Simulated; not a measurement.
## BCl₂F: geometry relaxation

System: BCl₂F.
Method: RKS PBE0-D4/def2-TZVP.

Figures and captions count atoms from 1; the log counts them from 0 in places.

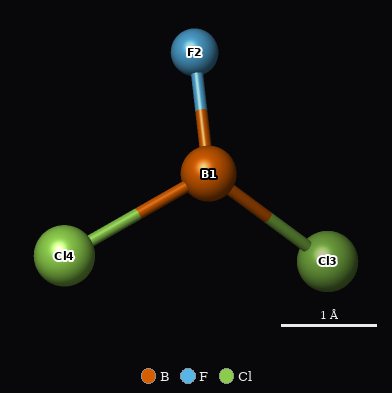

**Figure 1.** The structure as given in the input (ball-and-stick view, seen at an oblique angle; atoms are numbered from 1 in the order of the input). Bond lengths as drawn: B–Cl 1.80 to 1.82 Å and B–F 1.34 Å.

Results in brief:

```tsv
quantity	value
outcome	converged
total energy	−28432.8820 eV
mean-field energy	−28432.8016 eV
dispersion energy	−0.0804 eV
SCF solution under orbital rotations	stable
largest force (length of the vector) at the end	0.005 eV/Å
dipole moment	0.30 D
hardware	8 threads of Intel Xeon, 31 GiB of memory available, shared host
wall time	2.8 s (CPU time 17 s)
peak memory	0.52 GiB
```

Input:
```yaml
crystal:
  periodic: [false, false, false]
  atoms:
    - {symbol: B, position_ang: [-0.567844, -0.465528, -0.472905]}
    - {symbol: F, position_ang: [0.352773, -1.076278, -1.235137]}
    - {symbol: Cl, position_ang: [-0.991797, -1.365154, 1.050339]}
    - {symbol: Cl, position_ang: [-1.915097, 0.321449, -1.362560]}
basis:
  gaussian: {orbitals: def2-TZVP}
hamiltonian: {xc: pbe0, dispersion: d4}
relax: {f_tol: 0.005, max_steps: 200}
```

Run as:
```bash
dft run in.yaml --threads 8 --pin off --events-out ev --progress --plain --max-ram 19148MiB
```

The program's output:
```
Functional definition: PBE0
  name "PBE0"
  cite "Adamo & Barone, J. Chem. Phys. 110, 6158 (1999) doi:10.1063/1.478522"
  cite "Perdew, Burke & Ernzerhof, Phys. Rev. Lett. 77, 3865 (1996) doi:10.1103/PhysRevLett.77.3865"
  parent pbe
  parameter a = 0.25
  parameter kappa = 0.804
  parameter beta = 0.06672455060314922
  exchange = (1 - a)*pbe_x(kappa = kappa, mu = beta*pi^2/3) + a*exact_x
  correlation = pbe_c(beta = beta)
861 factors; their error is unknown
mean field evaluation 1: about -28430.8013 eV, gradient 2.9e1 eV
mean field evaluation 2: about -28429.1749 eV, gradient 4.6e1 eV
mean field evaluation 4: about -28432.0672 eV, gradient 6.4e-1 eV
mean field evaluation 8: about -28432.1552 eV, gradient 1.6e-1 eV
mean field evaluation 16: about -28432.1552 eV, gradient 3.9e-5 eV
mean field -28432.15522016 eV, -1044.8624323338 hartree, gradient 3.9e-5 eV, S^2 0.000000; 0 other end points of the search recorded, 0 dependent functions left out
the calculation of the forces begins
reference -28432.15524484 eV, -1044.8624332409 hartree; 24, 24 occupied and 112, 112 virtual orbitals, 861 factors
relax step   1: F+E_penalty+E_count = -28432.23531441 eV  Δ(F+E_penalty+E_count) = +0.000e0 eV  max|allowed force component| = 3.160e0 eV/Å  Δτ_max = 0.0000 Å  (25 SCF iters, accepted)
these checks for a lower state are left out or cut short: starts, cluster_reference, orbital_swaps, neighbouring_geometries, increment
861 factors; their error is unknown
mean field -28432.66290750 eV, -1044.8810894995 hartree, gradient 2.1e-5 eV, S^2 0.000000; 0 other end points of the search recorded, 0 dependent functions left out
the calculation of the forces begins
reference -28432.66293187 eV, -1044.8810903949 hartree; 24, 24 occupied and 112, 112 virtual orbitals, 861 factors
relax step   2: F+E_penalty+E_count = -28432.74240815 eV  Δ(F+E_penalty+E_count) = -5.071e-1 eV  max|allowed force component| = 1.325e0 eV/Å  Δτ_max = 0.1949 Å  (33 SCF iters, accepted)
these checks for a lower state are left out or cut short: starts, cluster_reference, orbital_swaps, neighbouring_geometries, increment
861 factors; their error is unknown
mean field -28432.70840388 eV, -1044.8827614605 hartree, gradient 1.0e-5 eV, S^2 0.000000; 0 other end points of the search recorded, 0 dependent functions left out
the calculation of the forces begins
reference -28432.70842826 eV, -1044.8827623565 hartree; 24, 24 occupied and 112, 112 virtual orbitals, 861 factors
relax step   3: F+E_penalty+E_count = -28432.78816633 eV  Δ(F+E_penalty+E_count) = -4.576e-2 eV  max|allowed force component| = 1.002e0 eV/Å  Δτ_max = 0.0173 Å  (29 SCF iters, accepted)
these checks for a lower state are left out or cut short: starts, cluster_reference, orbital_swaps, neighbouring_geometries, increment
861 factors; their error is unknown
mean field evaluation 32: about -28431.8363 eV, gradient 1.6e1 eV
mean field -28432.60299998 eV, -1044.8788879389 hartree, gradient 2.5e-5 eV, S^2 0.000000; 0 other end points of the search recorded, 0 dependent functions left out
the calculation of the forces begins
reference -28432.60302447 eV, -1044.8788888387 hartree; 24, 24 occupied and 112, 112 virtual orbitals, 861 factors
relax step   4: F+E_penalty+E_count = -28432.68310484 eV  Δ(F+E_penalty+E_count) = +1.051e-1 eV  max|allowed force component| = 1.439e0 eV/Å  Δτ_max = 0.1947 Å  (32 SCF iters, rejected (line search))
these checks for a lower state are left out or cut short: starts, cluster_reference, orbital_swaps, neighbouring_geometries, increment
861 factors; their error is unknown
mean field -28432.80060564 eV, -1044.8861498130 hartree, gradient 1.4e-5 eV, S^2 0.000000; 0 other end points of the search recorded, 0 dependent functions left out
the calculation of the forces begins
reference -28432.80062996 eV, -1044.8861507067 hartree; 24, 24 occupied and 112, 112 virtual orbitals, 861 factors
relax step   5: F+E_penalty+E_count = -28432.88101441 eV  Δ(F+E_penalty+E_count) = -9.285e-2 eV  max|allowed force component| = 1.263e-1 eV/Å  Δτ_max = 0.0585 Å  (28 SCF iters, accepted)
these checks for a lower state are left out or cut short: starts, cluster_reference, orbital_swaps, neighbouring_geometries, increment
861 factors; their error is unknown
mean field -28432.80152586 eV, -1044.8861836302 hartree, gradient 1.9e-5 eV, S^2 0.000000; 0 other end points of the search recorded, 0 dependent functions left out
the calculation of the forces begins
reference -28432.80155016 eV, -1044.8861845233 hartree; 24, 24 occupied and 112, 112 virtual orbitals, 861 factors
relax step   6: F+E_penalty+E_count = -28432.88195197 eV  Δ(F+E_penalty+E_count) = -9.376e-4 eV  max|allowed force component| = 1.033e-2 eV/Å  Δτ_max = 0.0065 Å  (28 SCF iters, accepted)
these checks for a lower state are left out or cut short: starts, cluster_reference, orbital_swaps, neighbouring_geometries, increment
861 factors; their error is unknown
mean field -28432.80153462 eV, -1044.8861839521 hartree, gradient 5.8e-5 eV, S^2 0.000000; 0 other end points of the search recorded, 0 dependent functions left out
the calculation of the forces begins
reference -28432.80155892 eV, -1044.8861848453 hartree; 24, 24 occupied and 112, 112 virtual orbitals, 861 factors
relax step   7: F+E_penalty+E_count = -28432.88197026 eV  Δ(F+E_penalty+E_count) = -1.828e-5 eV  max|allowed force component| = 3.938e-3 eV/Å  Δτ_max = 0.0011 Å  (19 SCF iters, accepted)
861 factors; their error is unknown
mean field evaluation 64: about -28432.7129 eV, gradient 2.5e-1 eV
```

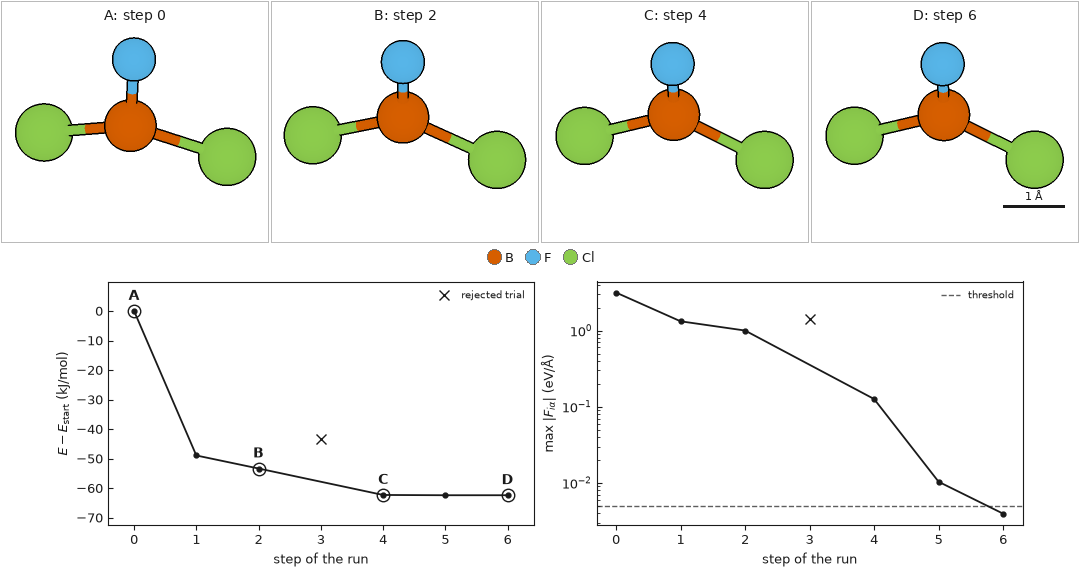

**Figure 2.** Frames of the relaxation (ball-and-stick view, seen at a tilt) above the curves, on which the letters mark them (the first geometry is step 0 here and step 1 in the log).

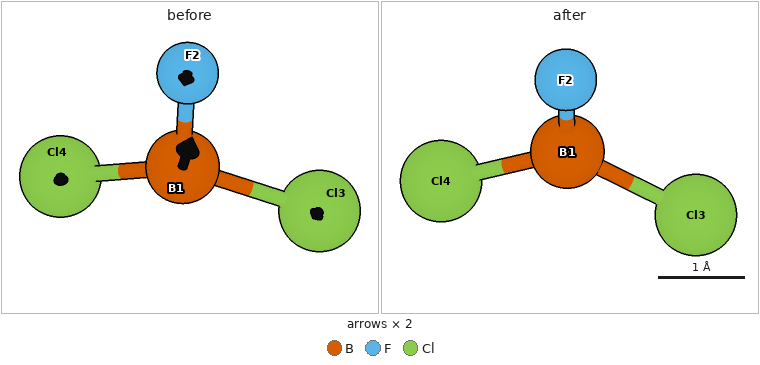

**Figure 3.** Before (left) and after (right) the relaxation, at one scale (ball-and-stick view, seen at a tilt). The black arrows give the displacements, magnified 2 times. The atom that moves furthest after the best rigid fit is B1 (0.26 Å). Largest moves by element: B 0.26 Å, F 0.10 Å, Cl 0.08 Å. Among the contacts that change: B1–Cl3 1.819 → 1.739 Å, B1–Cl4 1.796 → 1.739 Å, B1–F2 1.342 → 1.310 Å. Among the angles that change: F2–B1–Cl3 114.2° → 119.2°, Cl3–B1–Cl4 117.2° → 121.5°, F2–B1–Cl4 115.6° → 119.2°. Over 6 geometry steps the energy falls by 62.4 kJ/mol. The largest force component goes from 3.2 to 0.0039 eV/Å. The line search rejected the trial step at point 3 (counted from 0) and went back. (Atoms are counted from 1 in the order of the input.)

```
mean field -28432.80153462 eV, -1044.8861839521 hartree, gradient 5.8e-5 eV, S^2 0.000000; 1 other end points of the search recorded, 0 dependent functions left out
the calculation of the forces begins
reference -28432.80155892 eV, -1044.8861848453 hartree; 24, 24 occupied and 112, 112 virtual orbitals, 861 factors
Total energy: -28432.88199456 eV, -1044.8891408005 hartree
Atom 0 at    -0.699240    -0.670241    -0.552875 Å, force    -0.002581     0.000514     0.002423 eV/Å
Atom 1 at     0.395526    -0.991669    -1.196787 Å, force     0.003938    -0.001255    -0.002266 eV/Å
Atom 2 at    -0.955215    -1.291830     1.050786 Å, force    -0.001175     0.001666    -0.002183 eV/Å
Atom 3 at    -1.863036     0.368229    -1.321387 Å, force    -0.000182    -0.000924     0.002027 eV/Å
Dipole moment:    -0.051611     0.015168     0.030310 e Å
```

Trajectory as extended XYZ (Å, eV, eV/Å), 7 frames, from step=1 to step=7:
```
4
Properties=species:S:1:pos:R:3:forces:R:3 step=1 energy=-28432.23531
B    -0.5678   -0.4655   -0.4729   -1.7247  -3.1599  -1.1171
F     0.3528   -1.0763   -1.2351   -0.2138   1.5114   1.0545
Cl   -0.9918   -1.3652    1.0503    0.7186   1.3794  -0.7734
Cl   -1.9151    0.3214   -1.3626    1.2199   0.2691   0.8360
4
Properties=species:S:1:pos:R:3:forces:R:3 step=2 energy=-28432.74241
B    -0.6762   -0.6171   -0.5302    0.1678  -1.0052  -0.5281
F     0.4084   -1.0215   -1.2222   -1.3250   0.7653   1.0205
Cl   -0.9585   -1.3315    1.0932    0.2546   0.7689  -1.2029
Cl   -1.8956    0.3845   -1.3611    0.9027  -0.5291   0.7105
4
Properties=species:S:1:pos:R:3:forces:R:3 step=3 energy=-28432.78817
B    -0.6696   -0.6228   -0.5364   -0.1263  -0.8344  -0.3040
F     0.4074   -1.0186   -1.2199   -0.9436   0.6078   0.7681
Cl   -0.9663   -1.3209    1.0820    0.2833   0.6308  -1.0018
Cl   -1.8934    0.3768   -1.3460    0.7866  -0.4042   0.5376
4
Properties=species:S:1:pos:R:3:forces:R:3 step=4 energy=-28432.68311 accepted=F
B    -0.7553   -0.7806   -0.6116    1.1624   1.4395   0.6914
F     0.4378   -0.9548   -1.1870   -1.3241  -0.3610   0.2440
Cl   -0.9442   -1.2634    1.0874   -0.0978  -0.1892  -0.9935
Cl   -1.8602    0.4133   -1.3091    0.2595  -0.8893   0.0581
4
Properties=species:S:1:pos:R:3:forces:R:3 step=5 energy=-28432.88101
B    -0.6949   -0.6718   -0.5558   -0.0931   0.0251   0.0721
F     0.3999   -0.9930   -1.2000   -0.0529   0.0116   0.0344
Cl   -0.9601   -1.2900    1.0536    0.0528   0.0283  -0.1263
Cl   -1.8669    0.3693   -1.3181    0.0932  -0.0650   0.0197
4
Properties=species:S:1:pos:R:3:forces:R:3 step=6 energy=-28432.88195
B    -0.6998   -0.6702   -0.5524    0.0064  -0.0008  -0.0044
F     0.3950   -0.9915   -1.1967    0.0013  -0.0019   0.0018
Cl   -0.9545   -1.2924    1.0513   -0.0056   0.0067  -0.0077
Cl   -1.8626    0.3685   -1.3224   -0.0022  -0.0040   0.0103
4
Properties=species:S:1:pos:R:3:forces:R:3 step=7 energy=-28432.88197
B    -0.6992   -0.6702   -0.5529   -0.0026   0.0005   0.0024
F     0.3955   -0.9917   -1.1968    0.0039  -0.0013  -0.0023
Cl   -0.9552   -1.2918    1.0508   -0.0012   0.0017  -0.0022
Cl   -1.8630    0.3682   -1.3214   -0.0002  -0.0009   0.0020
```

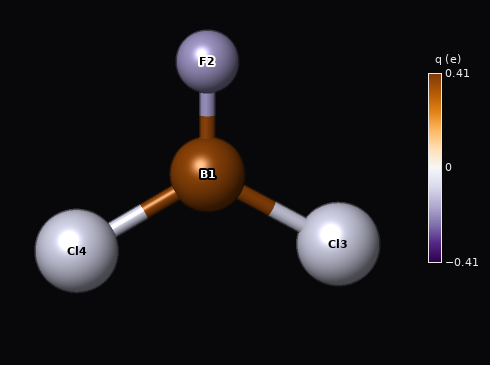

**Figure 4.** Mulliken charges, as the colour of each atom (ball-and-stick view, seen at a tilt; atoms are numbered from 1 in the order of the input; Mulliken charges depend strongly on the basis). By element: B +0.39, F −0.20 and Cl −0.10 e.
